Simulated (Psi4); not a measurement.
# B3LYP/6-31G(d) (spherical functions) run of CO (carbon monoxide)

What is the energy change on altering one bond length of CO (carbon monoxide) at B3LYP/6-31G* (spherical functions)? 

The results are computed with Psi4 1.11.

2 further runs of the same task are left out: 1 that didn't finish, 1 set aside as unsound or not needed.

**What was measured.**

From NIST CCCBDB, for the gas: dipole moment 0.11 D.

The runs below are set against these values where they give the same quantity.

## (1) The molecule

CO has 2 atoms, charge 0, and is taken as a singlet. SMILES: `[C-]#[O+]`. The coordinates come from a PBE0-D4/def2-TZVP relaxation.

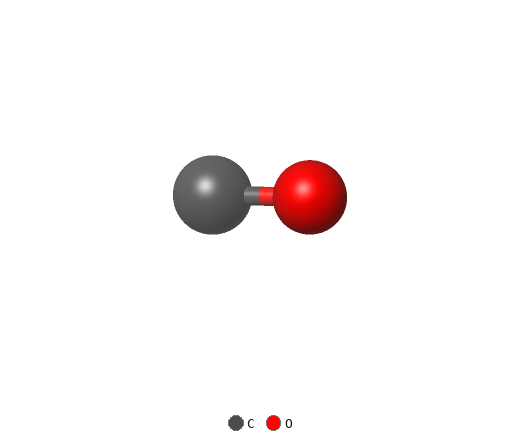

The structure, seen from a chosen angle (carbon dark grey, oxygen red).

## (2) Energy and gradient at B3LYP/6-31G(d) (spherical functions)

Input file co.xyz:

```xyz
2
CO
C      0.479900    -0.155100     0.247200
O     -0.479900     0.155100    -0.247200
```

Input file co.py:

```python
import psi4

psi4.set_memory(1600000000)
psi4.set_num_threads(1)
psi4.core.set_output_file('co.out', False)

with open('co.xyz') as f:
    atoms = ''.join(f.readlines()[2:])
molecule = psi4.geometry('0 1\n' + atoms + 'symmetry c1')

options = {'puream': True, 'e_convergence': 1e-09, 'd_convergence': 1e-08, 'scf_type': 'pk', 'dft_radial_points': 99, 'dft_spherical_points': 590}
psi4.set_options(options)

energy_value, wavefunction = psi4.gradient('b3lyp/6-31G*', return_wfn=True)
print('gradient / Eh bohr^-1')
print(energy_value.np.round(6))
print(f'energy = {wavefunction.energy():.10f} Eh')
```

Started as:

```console
$ python co.py
```

co.out:

```text
[...]
  Running in c1 symmetry.
[...]
  Nuclear repulsion =   22.611783293223233
[...]
  Multiplicity = 1
[...]
  Nalpha       = 7
  Nbeta        = 7
[...]
    Number of basis functions: 28
[...]
   @RKS iter   1:  -113.25845917440364   -4.14622e-01   1.27613e-02 ADIIS/DIIS
[...]
   @RKS iter   8:  -113.30642677382060   -3.24007e-12   5.55653e-09 DIIS
[...]
    Orbital Energies [Eh]
    ---------------------
    Doubly Occupied:
       1A    -19.252862     2A    -10.296614     3A     -1.165662
       4A     -0.569323     5A     -0.471935     6A     -0.471935
       7A     -0.369402
[...]
  @RKS Final Energy:  -113.30642677382060
   => Energetics <=
    Nuclear Repulsion Energy =             22.6117832932232332
    One-Electron Energy =                -198.5528138879518565
    Two-Electron Energy =                  73.8815832443523277
    DFT Exchange-Correlation Energy =     -11.2469794234442979
    Empirical Dispersion Energy =           0.0000000000000000
    VV10 Nonlocal Energy =                  0.0000000000000000
    Total Energy =                       -113.3064267738206041
[...]
 Multipole Moments:
 ------------------------------------------------------------------------------------
     Multipole            Electronic (a.u.)      Nuclear  (a.u.)        Total (a.u.)
 ------------------------------------------------------------------------------------
 L = 1.  Multiply by 2.5417464519 to convert [e a0] to [Debye]
 Dipole X            :         -0.0000000            0.0000000           -0.0000000
 Dipole Y            :         -0.0000000            0.0000000           -0.0000000
 Dipole Z            :         -0.0417972           -0.0023137           -0.0441108
 Magnitude           :                                                    0.0441108
[...]
  -Total Gradient:
     Atom            X                  Y                   Z
    ------   -----------------  -----------------  -----------------
       1        0.000000000000    -0.000000000000    -0.036301258329
       2        0.000000000000    -0.000000000000     0.036301491354
[...]
```

The script printed:

```text
gradient / Eh bohr^-1
[[ 0.       -0.       -0.036301]
 [ 0.       -0.        0.036301]]
energy = -113.3064267738 Eh
```

Run time: 2 s. Hardware: 1 thread of Intel Xeon 6975P-C (Granite Rapids), shared host; peak memory 0.3 GiB.

## (3) The distorted shape, same level

Input file run_ase.py:

```python
import numpy as np
from ase.calculators.psi4 import Psi4
from ase import Atoms

a = Atoms(['C', 'O'], positions=[
    [1.247744, -0.403261, 0.642722],
    [-0.479900, 0.155100, -0.247200],
])
calc = Psi4(atoms=a, method='b3lyp', basis='6-31G*', memory='1600MB', num_threads=1, charge=0, multiplicity=1, label='co', reference='rks')
calc.psi4.set_options({'puream': True, 'e_convergence': 1e-09, 'd_convergence': 1e-08, 'scf_type': 'pk', 'dft_radial_points': 99, 'dft_spherical_points': 590})
a.calc = calc

forces = a.get_forces()
print(f'energy: {a.get_potential_energy():.6f} eV')
print('forces / eV A^-1')
print(np.round(forces, 5))
```

Started as:

```console
$ python run_ase.py
```

co.dat:

```text
[...]
  Running in c1 symmetry.
[...]
  Nuclear repulsion =   12.562073412143780
[...]
  Multiplicity = 1
[...]
  Nalpha       = 7
  Nbeta        = 7
[...]
    Number of basis functions: 28
[...]
   @RKS iter   1:  -112.22293414256291   -1.63586e-01   3.81432e-02 DIIS/ADIIS
[...]
   @RKS iter  14:  -112.94611810621808   -3.97904e-13   3.13128e-09 DIIS
[...]
    Orbital Energies [Eh]
    ---------------------
    Doubly Occupied:
       1A    -19.225328     2A    -10.442451     3A     -0.891470
       4A     -0.607041     5A     -0.340070     6A     -0.304712
       7A     -0.304712
[...]
  @RKS Final Energy:  -112.94611810621808
   => Energetics <=
    Nuclear Repulsion Energy =             12.5620734121437803
    One-Electron Energy =                -178.9050169424787100
    Two-Electron Energy =                  64.3340204526503641
    DFT Exchange-Correlation Energy =     -10.9371950285335089
    Empirical Dispersion Energy =           0.0000000000000000
    VV10 Nonlocal Energy =                  0.0000000000000000
    Total Energy =                       -112.9461181062180799
[...]
 Multipole Moments:
 ------------------------------------------------------------------------------------
     Multipole            Electronic (a.u.)      Nuclear  (a.u.)        Total (a.u.)
 ------------------------------------------------------------------------------------
 L = 1.  Multiply by 2.5417464519 to convert [e a0] to [Debye]
 Dipole X            :          0.7772820           -0.0035584            0.7737236
 Dipole Y            :         -0.2512114            0.0011500           -0.2500614
 Dipole Z            :          0.4003836           -0.0018329            0.3985507
 Magnitude           :                                                    0.9055505
[...]
  -Total Gradient:
     Atom            X                  Y                   Z
    ------   -----------------  -----------------  -----------------
       1        0.145897326862    -0.047152872538     0.075152775060
       2       -0.145896977804     0.047152759726    -0.075152595258
[...]
```

On the terminal:

```text
energy: -3073.420420 eV
forces / eV A^-1
[[-7.50234  2.4247  -3.86451]
 [ 7.50232 -2.42469  3.8645 ]]
```

Run time: 2.5 s. Hardware: 1 thread of Intel Xeon 6975P-C (Granite Rapids), shared host; peak memory 0.31 GiB.

## (4) Results

At B3LYP/6-31G* (spherical functions):

| quantity | value |
| --- | --- |
| first shape: total energy | -113.30643 Eh |
| first shape: dipole moment | 0.11 D |
| first shape: HOMO energy | -10.05 eV |
| first shape: LUMO energy | -0.42 eV |
| first shape: HOMO–LUMO gap | 9.63 eV |
| first shape: largest force on an atom | 1.867 eV/Å |
| distorted shape: total energy | -112.94612 Eh |
| distorted shape: dipole moment | 2.30 D |
| distorted shape: HOMO energy | -8.29 eV |
| distorted shape: LUMO energy | -5.18 eV |
| distorted shape: HOMO–LUMO gap | 3.12 eV |
| distorted shape: largest force on an atom | 8.781 eV/Å |
| energy change with the C1–O2 bond stretched from 1.123 to 2.022 Å | 9.804 eV |

What this shows: With the C1–O2 bond stretched from 1.123 to 2.022 Å the energy rises by 9.80 eV (226 kcal/mol). The first shape isn't relaxed at this level, so the change isn't measured from a minimum. A restricted reference can't describe the breaking bond well at this length. The largest force (first shape) is 1.87 eV/Å: the shape isn't a stationary point for this species at this level. Experiment gives 0.11 D for the dipole moment (NIST CCCBDB), so the computed value is within 0.01 D.
